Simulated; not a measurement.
## Run report: Eu7Ge12BiAu4, single-point calculation (part 1 of 2)

The run: single-point calculation of Eu7Ge12BiAu4 (24 atoms in the cell). Method and program: DFT PBEsol, scalar-relativistic, plane waves, PAW, spin-polarised.

The structure derives from an entry of the Crystallography Open Database. It belongs to a series of runs on one base structure; here: search for the state of the open shells. Figures and captions count atoms from 1; the log counts them from 0 in places.

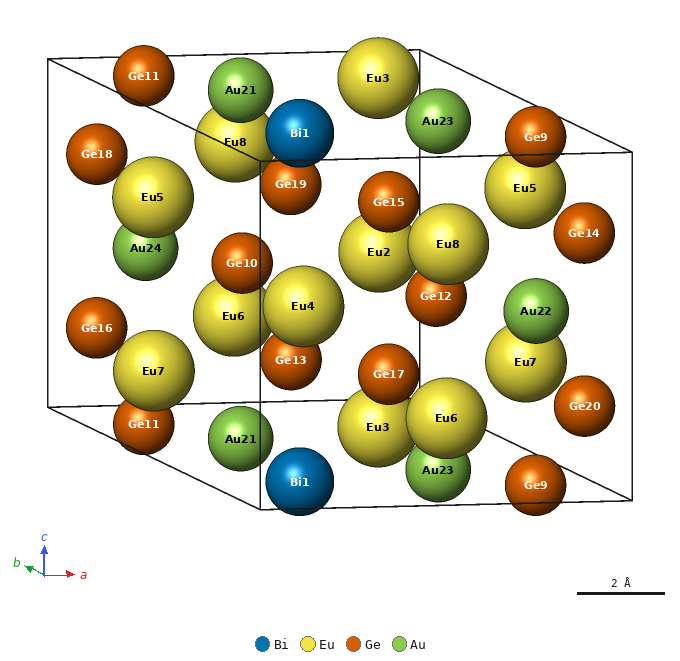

The structure as given in the input (spheres-only view of the cell of the calculation, seen at an oblique angle; atoms are numbered from 1 in the order of the input). An atom can appear more than once, as a periodic image.

Input file
```yaml
crystal:
  lattice:
    - [0.0, -4.2646697513, -7.4797051871]
    - [0.0, -4.2646697513, 7.4797051871]
    - [-8.5342284978, 0.0, 0.0]
  atoms:
    - { symbol: Bi, position: [0.246690995, 0.2457332996, 1.0019641562] }
    - { symbol: Eu, position: [0.7463443365, 0.7463816421, 0.501665496], spin: 6.0 }
    - { symbol: Eu, position: [0.7466859205, 0.7517245908, -0.0017356621], spin: -6.0 }
    - { symbol: Eu, position: [0.2625797524, 0.2566292271, 0.5012503869], spin: -6.0 }
    - { symbol: Eu, position: [0.000333191, 0.5046787712, 0.748214519], spin: -6.0 }
    - { symbol: Eu, position: [0.5013022151, 1.0016486221, 0.2491460246], spin: -6.0 }
    - { symbol: Eu, position: [0.0013188177, 0.5024537592, 0.2514232697], spin: -6.0 }
    - { symbol: Eu, position: [0.5041158815, 0.9984198295, 0.7496233268], spin: -6.0 }
    - { symbol: Ge, position: [0.8342403703, 0.1651820635, 0.0003102092] }
    - { symbol: Ge, position: [0.3319038242, 0.6657867411, 0.5035375203] }
    - { symbol: Ge, position: [0.164596553, 0.8357729612, -0.0049137157] }
    - { symbol: Ge, position: [0.6629180158, 0.3328256758, 0.498053466] }
    - { symbol: Ge, position: [0.414948981, 0.5811229671, 0.2492527302] }
    - { symbol: Ge, position: [0.9178852132, 0.0824175207, 0.7462183148] }
    - { symbol: Ge, position: [0.5831283711, 0.4157441827, 0.7465612406] }
    - { symbol: Ge, position: [0.0856947519, 0.9192772861, 0.2494323732] }
    - { symbol: Ge, position: [0.5835294882, 0.4175300089, 0.2511413082] }
    - { symbol: Ge, position: [0.0846169671, 0.9162670244, 0.7487382702] }
    - { symbol: Ge, position: [0.417220923, 0.5868027101, 0.7502319625] }
    - { symbol: Ge, position: [0.9176126385, 0.0810455509, 0.2499817593] }
    - { symbol: Au, position: [0.3273814746, 0.6651496184, 1.3757e-05] }
    - { symbol: Au, position: [0.8351854786, 0.1639662696, 0.5005919907] }
    - { symbol: Au, position: [0.6701873134, 0.3360055777, 0.9990520495] }
    - { symbol: Au, position: [0.1686725338, 0.8346043493, 0.5007581942] }
basis:
  ecutwfc: 420
kpoints:
  mp_grid: { grid: [1, 1, 1], shift: [0.0, 0.0, 0.0] }
hamiltonian:
  xc: pbesol
scf:
  occupations: { method: gaussian, width: 0.05 }
output:
  forces: true
  stress: true
  eigenvalues: true
  populations: true
magnetization:
  spin_polarized: true
```

Launched with:
```bash
dft run input.yaml --threads 8 --pin off --max-ram 14336MiB --backend cpu --events-out ev --progress --plain --runs-dir out
```

Log
```
Warning: where an SCF of this run starts from atoms to list the orders of its open shells, Eu (site 1, from 0) starts with 6.32 μB on its 4f shell, in the place of the 6.00 μB that the deck gives it: an open f shell starts with all that it can hold by Hund's first rule. To start from spheres of the given moment, type scf.initial_density.shell_occupations: []
Warning: where an SCF of this run starts from atoms to list the orders of its open shells, Eu (sites 2, 3, 4, 5, 6, 7, from 0) starts with -6.32 μB on its 4f shell, in the place of the -6.00 μB that the deck gives it: an open f shell starts with all that it can hold by Hund's first rule. To start from spheres of the given moment, type scf.initial_density.shell_occupations: []
Eu: projections on atomic orbitals take those of the free atom [Kr 4d10] 4f7 5s2 5p6 5d0 6s2, of charge +0.00 (hamiltonian.pseudopotentials.projection_atoms); the dataset's partial waves leave at most 1.0e-3 of an orbital's norm unspanned inside its sphere
Engine: dft, aarch64-unknown-linux-gnu
Pseudopotentials: kind: paw
Pseudopotential: Bi, paw, valence charge 15, recommended cutoff 420 eV (normal), Bi.paw
Pseudopotential: Eu, paw, valence charge 17, recommended cutoff 420 eV (normal), Eu.paw
Pseudopotential: Ge, paw, valence charge 14, recommended cutoff 420 eV (normal), Ge.paw
Pseudopotential: Au, paw, valence charge 19, recommended cutoff 420 eV (normal), Au.paw
Functional definition: PBEsol
  exchange = pbesol_x
  correlation = pbesol_c
Crystal: 24 atoms, lattice volume = 544.458 Å³
Basis set: ecut = 420 eV, 10679 PW (Γ), exchange–correlation on 120×120×120 points (8 copies of the dense FFT grid, shifted against one another)
Bands: 252, of which v1, the nominal top of the filled ones, is band 189 counted from 1 (188 counted from 0)
Symmetry: 1 space group operations
Space group: P1 (ITA 1), of the structure as read, at distance tolerance 8.2e-5 Å
Magnetic group: BNS 1.1 (UNI 1), of the structure as read, at distance tolerance 8.2e-5 Å
k-points: 1
Non-local potential: Bi, projectors of the file, l = 0: 2, l = 1: 2, l = 2: 2, l = 3: 2
Non-local potential: Eu, projectors of the file, l = 0: 3, l = 1: 2, l = 2: 2, l = 3: 3
Non-local potential: Ge, projectors of the file, l = 0: 2, l = 1: 2, l = 2: 3, l = 3: 1
Non-local potential: Au, projectors of the file, l = 0: 3, l = 1: 2, l = 2: 2, l = 3: 1
PAW form: soft (Blöchl's): semilocal exchange-correlation on the pseudo side does not see the compensation charge
PAW frozen core: Bi, regenerated for the run's functional, and the local potential with it (the file was generated under x = pbe(κ = 0.804, μ = 0.2195149727645171), c = pbe(β = 0.06672455060314922))
PAW frozen core: Eu, regenerated for the run's functional, and the local potential with it (the file was generated under x = pbe(κ = 0.804, μ = 0.2195149727645171), c = pbe(β = 0.06672455060314922))
PAW frozen core: Ge, regenerated for the run's functional, and the local potential with it (the file was generated under x = pbe(κ = 0.804, μ = 0.2195149727645171), c = pbe(β = 0.06672455060314922))
PAW frozen core: Au, regenerated for the run's functional, and the local potential with it (the file was generated under x = pbe(κ = 0.804, μ = 0.2195149727645171), c = pbe(β = 0.06672455060314922))
PAW one-centre angular grid: Bi, 590 points (default); XC on 64 Gauss nodes
PAW one-centre angular grid: Eu, 590 points (default); XC on 64 Gauss nodes
PAW one-centre angular grid: Ge, 590 points (default); XC on 64 Gauss nodes
PAW one-centre angular grid: Au, 590 points (default); XC on 64 Gauss nodes
Initial density: superposition of atomic densities (chi_scale 0.1, normalization cell, long waves kept (reshape's long-wave potential 0.09 eV rms))
Starting moments: Σ|m| = 42 μB on 7 of 24 sites
Initial wavefunctions: pseudopotential atomic-orbital guess
Functional: x = pbesol(κ = 0.804, μ = 0.12345679012345678), c = pbesol(β = 0.046)
SCF iter   1: F=—  HF=-176001.006438 eV  |F-HF|=—  |Δ(HF+E_count)|=         —  Δρ=8.26e-2 (↑7.24e-2 ↓8.26e-2)  dr2=2.61e2  dr2_m=3.35e0  M=-32.541 μB ∫|m|=48.220 μB  β_m=0.30  ethr=3.10e-3  ⟨swp⟩=6.0  Hψ=1743  notcnv=0
Mixer restart at iter 1: flushing history
preconditioner: auto → Resta (q_TF=auto, 2.567 Å⁻¹)  ε∞=3.8  [insulator: Δε(μ)=0.071 eV  Ē_g=17.220 eV  σ=0.050 eV  W_gap=0.61  n_scr=150 (ndim 8)  ℏωp=29.0 eV  f_vac=0.000  D(μ)=49.50/eV (n_scr^D=634)  ε∞_Penn≈3.8]
spin=Collinear: Resta preconditioning applied to the charge; magnetization (m = ρ↑ − ρ↓) channel mixes plain (no charge-response kernel on spin).
SCF iter   2: F=—  HF=-175974.128684 eV  |F-HF|=—  |Δ(HF+E_count)|=    2.69e1  Δρ=1.91e-2 (↑1.55e-2 ↓1.91e-2)  dr2=3.18e0  dr2_m=7.46e-1  M=-32.687 μB ∫|m|=47.002 μB  β_m=0.30  ethr=3.10e-3  ⟨swp⟩=4.0  Hψ=1207  notcnv=0  defer=81
SCF iter   3: F=—  HF=-175974.379993 eV  |F-HF|=—  |Δ(HF+E_count)|=   2.51e-1  Δρ=1.46e-2 (↑1.13e-2 ↓1.46e-2)  dr2=1.45e0  dr2_m=4.51e-1  M=-32.841 μB ∫|m|=47.276 μB  β_m=0.64  ethr=8.42e-4  ⟨swp⟩=4.0  Hψ=825  notcnv=0  defer=79
SCF iter   4: F=—  HF=-175975.593855 eV  |F-HF|=—  |Δ(HF+E_count)|=    1.21e0  Δρ=4.73e-3 (↑2.52e-3 ↓4.73e-3)  dr2=3.23e-1  dr2_m=2.80e-2  M=-33.610 μB ∫|m|=48.171 μB  β_m=0.65  ethr=3.83e-4  ⟨swp⟩=7.5  Hψ=1021  notcnv=0  defer=80
SCF iter   5: F=—  HF=-175975.789983 eV  |F-HF|=—  |Δ(HF+E_count)|=   1.96e-1  Δρ=2.91e-3 (↑2.34e-3 ↓2.91e-3)  dr2=1.33e-1  dr2_m=1.43e-2  M=-33.935 μB ∫|m|=48.513 μB  β_m=0.80  ethr=8.54e-5  ⟨swp⟩=5.0  Hψ=964  notcnv=0  defer=86
SCF iter   6: F=—  HF=-175975.976772 eV  |F-HF|=—  |Δ(HF+E_count)|=   1.87e-1  Δρ=1.52e-3 (↑8.59e-4 ↓1.52e-3)  dr2=5.32e-2  dr2_m=2.33e-3  M=-34.182 μB ∫|m|=48.850 μB  β_m=0.76  ethr=3.53e-5  ⟨swp⟩=4.5  Hψ=986  notcnv=0  defer=84
SCF iter   7: F=—  HF=-175975.993937 eV  |F-HF|=—  |Δ(HF+E_count)|=   1.72e-2  Δρ=5.58e-4 (↑4.84e-4 ↓5.58e-4)  dr2=6.78e-3  dr2_m=5.64e-4  M=-34.208 μB ∫|m|=48.969 μB  β_m=0.75  ethr=1.41e-5  ⟨swp⟩=5.5  Hψ=970  notcnv=0  defer=86
SCF iter   8: F=—  HF=-175975.993830 eV  |F-HF|=—  |Δ(HF+E_count)|=   1.07e-4  Δρ=2.83e-4 (↑1.86e-4 ↓2.83e-4)  dr2=1.49e-3  dr2_m=1.08e-4  M=-34.205 μB ∫|m|=48.963 μB  β_m=0.76  ethr=1.79e-6  ⟨swp⟩=3.5  Hψ=949  notcnv=0  defer=87
SCF iter   9: F=—  HF=-175975.993994 eV  |F-HF|=—  |Δ(HF+E_count)|=   1.63e-4  Δρ=9.98e-5 (↑9.98e-5 ↓9.45e-5)  dr2=2.96e-4  dr2_m=1.39e-5  M=-34.198 μB ∫|m|=48.962 μB  β_m=0.72  ethr=3.94e-7  ⟨swp⟩=2.0  Hψ=897  notcnv=0  defer=87
SCF iter  10: F=—  HF=-175975.993989 eV  |F-HF|=—  |Δ(HF+E_count)|=   4.42e-6  Δρ=4.16e-5 (↑3.27e-5 ↓4.16e-5)  dr2=3.89e-5  dr2_m=1.82e-6  M=-34.198 μB ∫|m|=48.964 μB  β_m=0.67  ethr=7.84e-8  ⟨swp⟩=2.0  Hψ=867  notcnv=0  defer=87
SCF iter  11: F=—  HF=-175975.990897 eV  |F-HF|=—  |Δ(HF+E_count)|=   3.09e-3  Δρ=1.96e-5 (↑1.96e-5 ↓1.60e-5)  dr2=5.31e-6  dr2_m=7.01e-7  M=-34.197 μB ∫|m|=48.964 μB  β_m=0.76  ethr=1.03e-8  ⟨swp⟩=2.0  Hψ=881  notcnv=0  defer=87
SCF iter  12: F=—  HF=-175975.990901 eV  |F-HF|=—  |Δ(HF+E_count)|=   4.76e-6  Δρ=9.85e-6 (↑8.75e-6 ↓9.85e-6)  dr2=2.48e-6  dr2_m=1.77e-7  M=-34.196 μB ∫|m|=48.964 μB  β_m=0.76  ethr=1.40e-9  ⟨swp⟩=2.5  Hψ=868  notcnv=0  defer=87
SCF iter  13: F=—  HF=-175975.990902 eV  |F-HF|=—  |Δ(HF+E_count)|=   1.07e-6  Δρ=6.68e-6 (↑5.25e-6 ↓6.68e-6)  dr2=9.31e-7  dr2_m=7.55e-8  M=-34.196 μB ∫|m|=48.964 μB  β_m=0.72  ethr=6.57e-10  ⟨swp⟩=2.0  Hψ=850  notcnv=0  defer=87
SCF iter  14: F=—  HF=-175975.990903 eV  |F-HF|=—  |Δ(HF+E_count)|=   3.12e-7  Δρ=2.96e-6 (↑2.96e-6 ↓1.97e-6)  dr2=1.07e-7  dr2_m=1.37e-8  M=-34.196 μB ∫|m|=48.964 μB  β_m=0.77  ethr=2.46e-10  ⟨swp⟩=2.0  Hψ=851  notcnv=0  defer=87
SCF iter  15: F=—  HF=-175975.990903 eV  |F-HF|=—  |Δ(HF+E_count)|=   1.31e-7  Δρ=1.26e-6 (↑1.26e-6 ↓1.10e-6)  dr2=4.17e-8  dr2_m=2.34e-9  M=-34.195 μB ∫|m|=48.964 μB  β_m=0.76  ethr=2.83e-11  ⟨swp⟩=2.0  Hψ=853  notcnv=0  defer=87
SCF iter  16: F=—  HF=-175975.990903 eV  |F-HF|=—  |Δ(HF+E_count)|=   2.55e-8  Δρ=5.41e-7 (↑3.93e-7 ↓5.41e-7)  dr2=7.20e-9  dr2_m=3.44e-10  M=-34.195 μB ∫|m|=48.964 μB  β_m=0.70  ethr=1.10e-11  ⟨swp⟩=2.0  Hψ=879  notcnv=0  defer=87
SCF iter  17: F=—  HF=-175975.990903 eV  |F-HF|=—  |Δ(HF+E_count)|=   1.83e-9  Δρ=2.70e-7 (↑2.56e-7 ↓2.70e-7)  dr2=8.80e-10  dr2_m=1.56e-10  M=-34.195 μB ∫|m|=48.964 μB  β_m=0.73  ethr=1.91e-12  ⟨swp⟩=2.0  Hψ=863  notcnv=0  defer=87
SCF iter  18: F=—  HF=-175975.990903 eV  |F-HF|=—  |Δ(HF+E_count)|=   2.56e-9  Δρ=3.89e-6 (↑3.89e-6 ↓1.29e-6)  dr2=1.18e-7  dr2_m=2.10e-8  M=-34.195 μB ∫|m|=48.964 μB  β_m=0.76  ethr=1.00e-12  ⟨swp⟩=2.0  Hψ=844  notcnv=0  defer=87
SCF iter  19: F=-175975.990903 eV  HF=-175975.990903 eV  |F-HF|=5.53e-8  |Δ(HF+E_count)|=  7.28e-10  Δρ=2.53e-6 (↑2.53e-6 ↓1.12e-6)  dr2=5.36e-8  dr2_m=9.51e-9  M=-34.195 μB ∫|m|=48.964 μB  ethr=1.00e-12  ⟨swp⟩=11.5  Hψ=2156  notcnv=0
SCF 1 converged in 19 iterations: F = -175975.990903 eV  dr2 = 5.36e-8
  greatest PAW one-centre occupation: 1.001 electrons in one spin orbital (limit 2), on the Au atom at site 23 (counted from 0), in its partial waves of l = 0
```

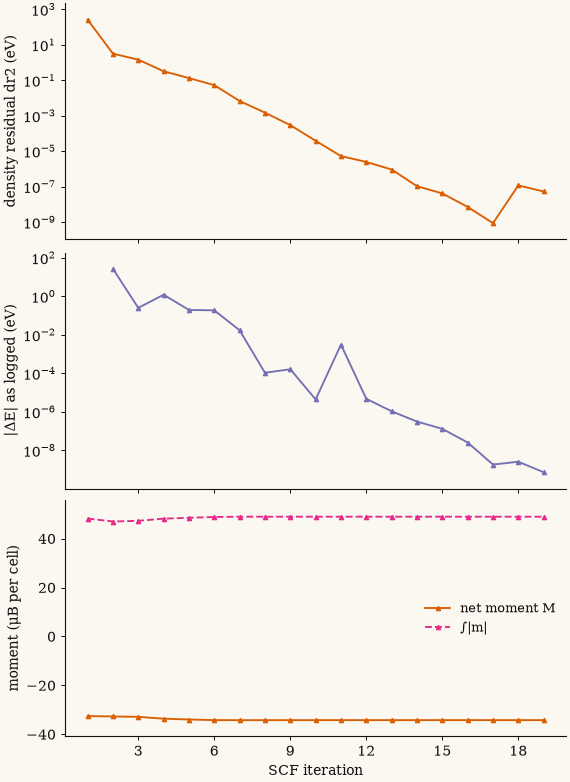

Convergence of the self-consistent field: density residual dr2, size of the energy change and magnetic moment against the SCF iteration. The residual comes down, with one marked jump up, by a factor of about 150, at step 18. The net moment goes from −32.5 to −34.2 μB per cell.

```
WARN: an SCF from ferromagnetic starting moments (0.00, -6.54, -6.54, -6.53, -6.57, -6.57, -6.57, -6.57, 0.00, 0.00, 0.00, 0.00, 0.00, 0.00, 0.00, 0.00, 0.00, 0.00, 0.00, 0.00, 0.00, 0.00, 0.00, 0.00 Bohr magnetons, atom by atom) was not made, by what the run has read of turns of its moments that order reads lower: the deck asks for what bars it, or types moments that do (magnetization.spin_polarized, in the input reference, names some of the keys), or the run goes by scf.lower_state_search: light, the default, which as a rule tries one only behind a close that has lost an order of both signs, or on which an open d or half-filled 4f shell of a PAW file has lost a moment that was set nearer to Hund's than to what is left; or, under a Hubbard U, one that names an f shell that the input leaves bare beside given moments, or a larger moment for a shell of low spin that is given one. standard, with a start from the atoms, tries one behind each close (in a relaxation, ahead of its steps or at their end). To set out from that order, type those moments (crystal.atoms[].spin; where shells were raised to Hund's moment, beside crystal.symmetry.detect: false) under scf.lower_state_search: light. The bands of the close that named these starting moments, or of the one ahead of a search that led to it (under cold or Methfessel-Paxton smearing those of the Gaussian ahead of it) read a cost of -120.48 meV for the turn to them, carried on from a small turn
SCF converged after 19 iterations
Magnetization: -34.1952 μB (171.9024 up, 206.0976 down)
Absolute magnetization: 48.9521 μB (∫|ρ↑−ρ↓|, with the PAW one-centre terms)
Spin contamination: 7.5174 ħ² per cell (⟨S²⟩ above its minimum at these occupations)
Per-site moments (μB) at R_I (Å): [(-0.023831502296647034, 1.3247268108251717), (6.66473176047891, 1.3284803675136558), (-6.693798864169638, 1.3328753356596466), (-6.660861963563773, 1.3050242181828546), (-6.699715583965314, 1.3303112740369947), (-6.709730546240827, 1.3390430727745068), (-6.705449990760736, 1.3329153239143579), (-6.701062982380799, 1.3314905587374937), (0.02631539698863101, 1.0196281374119545), (0.029813025862598718, 1.0056432393773769), (0.026980233998351724, 0.9986214397861669), (0.03220267734193164, 1.0059634155016466), (0.008943713568789502, 1.0247887383191454), (0.023629954196273256, 1.0022558066212706), (0.011242746944062434, 1.0086595454804976), (0.021932157328796283, 1.0177756755422782), (0.0112736634317378, 1.0059634155016466), (0.022138530347117463, 0.9986214397861669), (0.011574877076150814, 1.0056432393773769), (0.02252289943524137, 1.0177756755422782), (0.010004072005134975, 1.0212228777156585), (0.00557266431190389, 1.0022558066212706), (0.01144496543371614, 1.0271743722567148), (0.006033646343653663, 1.0117042836128192)]
Free energy (F): -175975.990903 eV
Harris-Foulkes:  -175975.990903 eV  (|F-HF|=5.53e-8)
Internal energy: -175975.966490 eV  (E = F + TS)
E sigma→0 (E₀):  -175975.978697 eV
Entropy (-TS):   -0.024412 eV (-1.017 meV/atom)
Fermi energy:    12.590665 eV
--- Per-component energies (eV) ---
  E_band       = -2504.957547
  E_kinetic    = 6559.135853
  E_local      = -50713.220877  (includes V_loc(G=0)·N_el)
  E_nonlocal   = 9166.963866
  E_hartree    = 21479.149974
  E_xc         = -3216.827564
  E_vxc        = -3473.489544  (∫ρ·V_xc dr)
  E_paw        = -116487.681573  (= ΣΔE_a)
  E_vpaw       = -7002.653230  (= ΣTr[D̂ρ^β])
  E_aug_tail   = 0.008901  (compensation charges beyond the density's cutoff)
  E_ewald      = -42779.945790
  E_core_change = 16.450721  (= ΣΔE_core)
  E_smearing   = -0.024412  (= −TS)
  E_closure    = 0.000000  (closes the sum)
  Σ components = -175975.990903   (vs F -175975.990903, Δ=0.00e0)
```

The PBEsol single point behind this (24 atoms in its input) took 9.9 s of wall time on 8 threads of Arm Neoverse V2, with a peak memory of 1.3 GiB. The host was shared with other jobs. The program was a development build.
